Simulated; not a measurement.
# Structure of NbTe₂

NbTe₂, monoclinic, space group C2/m (No. 12); a = 14.765 Å, b = 3.674 Å, c = 9.439 Å and β = 110.6°. The picture shows the structure after relaxing cell and atoms with r²SCAN with rVV10 dispersion.

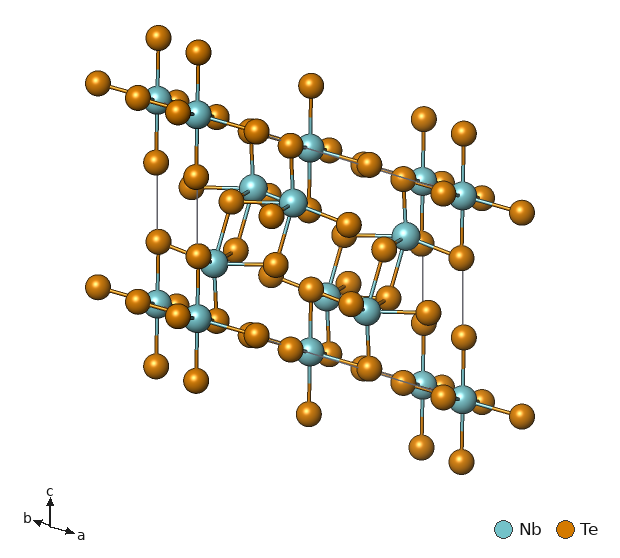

Atoms beyond the cell are drawn where they complete the neighbours of those inside.

**How many Te atoms surround each Nb, and how far away?** Six Te, 2.67–2.92 Å away.

**And seen from Te: to which atoms is it bound?** To three Nb.

**Which formula do these two numbers give?** Each Nb has 6 bonds to Te and each Te has 3 to Nb, so there are 6/3 = 2 Te for each Nb: NbTe₂.

Run time: 4.4 min on 8 threads of Arm Neoverse V1, shared host (cell relaxation, r2SCAN+rVV10, NbTe2, 9 atoms, k-mesh 8×8×4, cutoff 500 eV).
